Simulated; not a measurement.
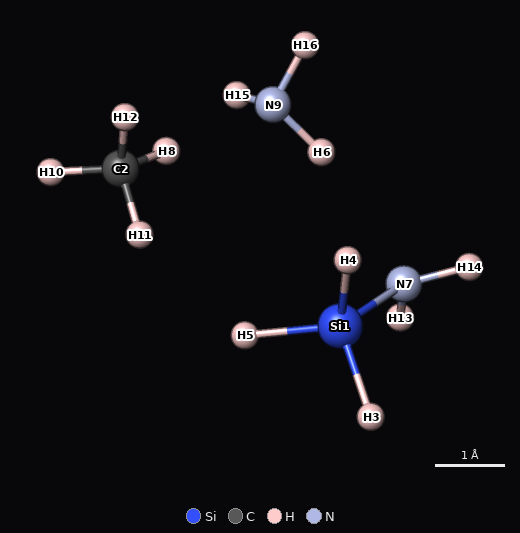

*The structure as given in the input (ball-and-stick view, seen at a tilt; atoms are numbered from 1 in the order of the input).*

Bond lengths as drawn: C–H 1.09 Å, H–N 1.01 to 1.02 Å, H–Si 1.48 to 1.49 Å and N–Si 1.74 Å.

## Single-point calculation, with input and output: CH$_{12}$N$_{2}$Si

- system: CH$_{12}$N$_{2}$Si
- method: RKS PBE0-D4/def2-TZVPP

The geometry is the product side of a reaction. The reaction was set up to form Si1–N7, H6–N9 and C2–H8 and to break Si1–C2, H6–N7 and H8–N9 (atoms counted from 1 in the order of the input); sticks are drawn by distance alone. The geometry comes from this level: PBE0-D4/def2-TZVP.

## Input
```yaml
crystal:
  periodic: [false, false, false]
  atoms:
    - {symbol: Si, position_ang: [-1.499442, 0.508824, -1.107658]}
    - {symbol: C, position_ang: [2.486032, -0.897054, -0.931949]}
    - {symbol: H, position_ang: [-2.304289, 0.769544, -2.338971]}
    - {symbol: H, position_ang: [-0.304921, 1.385822, -1.151199]}
    - {symbol: H, position_ang: [-1.120140, -0.924361, -1.107432]}
    - {symbol: H, position_ang: [-0.571655, 0.235406, 1.714340]}
    - {symbol: N, position_ang: [-2.333619, 0.831343, 0.379753]}
    - {symbol: H, position_ang: [1.840885, -0.652068, -0.086449]}
    - {symbol: N, position_ang: [0.356227, -0.086856, 1.978159]}
    - {symbol: H, position_ang: [2.780832, -1.945768, -0.879391]}
    - {symbol: H, position_ang: [1.953103, -0.721954, -1.867241]}
    - {symbol: H, position_ang: [3.379686, -0.272357, -0.907331]}
    - {symbol: H, position_ang: [-3.117852, 0.238916, 0.610332]}
    - {symbol: H, position_ang: [-2.570227, 1.791954, 0.580749]}
    - {symbol: H, position_ang: [0.241579, -0.898511, 2.572363]}
    - {symbol: H, position_ang: [0.783600, 0.637317, 2.542028]}
basis:
  gaussian: {orbitals: def2-TZVPP}
hamiltonian: {xc: pbe0, dispersion: d4}
output: {orbitals: {seedname: orbitals}}
```

Hardware: 8 threads of Arm Neoverse V2, 23 GiB of memory available, shared host.

Command:
```bash
dft run in.yaml --threads 8 --pin off --events-out ev --progress --plain --max-ram 19148MiB
```

## The program's output
```
Functional definition: PBE0
  name "PBE0"
  cite "Adamo & Barone, J. Chem. Phys. 110, 6158 (1999) doi:10.1063/1.478522"
  cite "Perdew, Burke & Ernzerhof, Phys. Rev. Lett. 77, 3865 (1996) doi:10.1103/PhysRevLett.77.3865"
  parent pbe
  parameter a = 0.25
  parameter kappa = 0.804
  parameter beta = 0.06672455060314922
  exchange = (1 - a)*pbe_x(kappa = kappa, mu = beta*pi^2/3) + a*exact_x
  correlation = pbe_c(beta = beta)
1489 factors; their error is unknown
mean field evaluation 1: about -12069.8114 eV, gradient 8.8e1 eV
mean field evaluation 2: about -12058.5710 eV, gradient 1.1e2 eV
mean field evaluation 4: about -12084.6326 eV, gradient 5.2e0 eV
mean field evaluation 8: about -12084.6933 eV, gradient 5.8e-2 eV
mean field evaluation 16: about -12084.7088 eV, gradient 6.4e-5 eV
mean field -12084.70876925 eV, -444.1048559600 hartree, gradient 6.4e-5 eV, S^2 0.000000; 0 other end points of the search recorded, 0 dependent functions left out
reference -12084.70880917 eV, -444.1048574270 hartree; 23, 23 occupied and 280, 280 virtual orbitals, 1489 factors
Total energy: -12084.89117480 eV, -444.1115592405 hartree
```

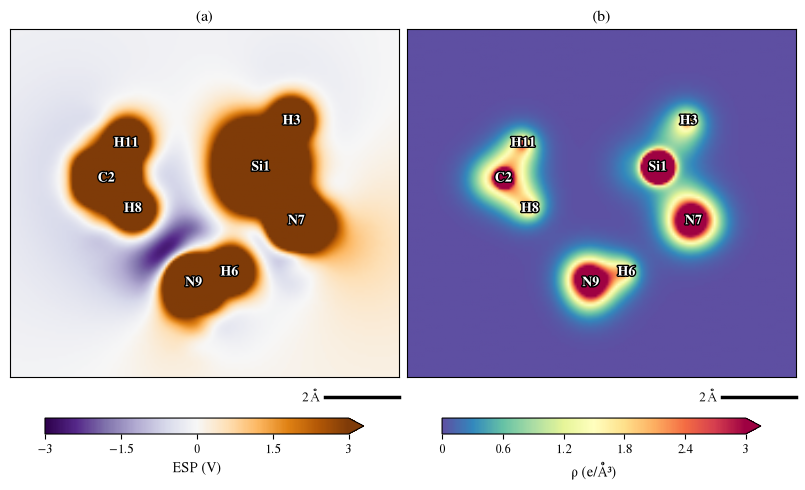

*(a) electrostatic potential; (b) total electron density on the plane of atoms H8, C2 and H11.*

Atoms in the plane: Si, C, H and N. N7···H6 (2.29 Å): ρ is about 0.21 e/Å³ halfway, with its minimum of 0.11 e/Å³ about 1.5 Å from N (a closed-shell contact with the geometry of a hydrogen bond). N–H (1.02 Å): ρ is about 2.9 e/Å³ halfway, with its minimum of 2.3 e/Å³ about 0.8 Å from N. Si–H (1.49 Å): ρ at the midpoint is about 0.81 e/Å³.

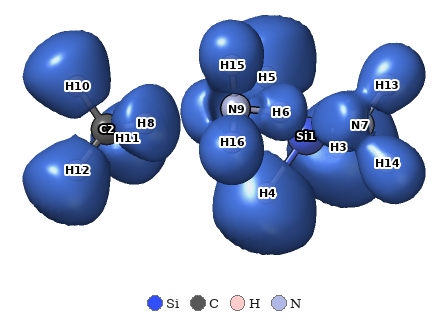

*Isosurface of the ELF at 0.8 (blue), seen from the side. Only the valence region is drawn (cores and ρ < 0.01 e/Å³ removed).*

Along the contacts the grid gives the following. N7···H6 (2.29 Å): the ELF is only about 0.05 between them; a closed-shell contact with the geometry of a hydrogen bond.

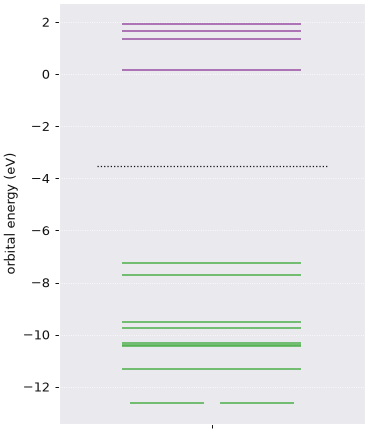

*Orbital energies near the frontier; the dotted line parts filled from empty levels, and levels within 0.02 eV of each other stand side by side.*

Highest filled −7.25 eV, lowest empty 0.17 eV, 7.42 eV apart.

## Summary

| quantity | value |
| --- | --- |
| outcome | converged |
| total energy | −12084.8912 eV |
| mean-field energy | −12084.7088 eV |
| dispersion energy | −0.1824 eV |
| SCF solution under orbital rotations | stable |
| HOMO | −7.25 eV |
| LUMO | 0.17 eV |
| wall time | 1.8 s (CPU time 12 s) |
| peak memory | 0.73 GiB |
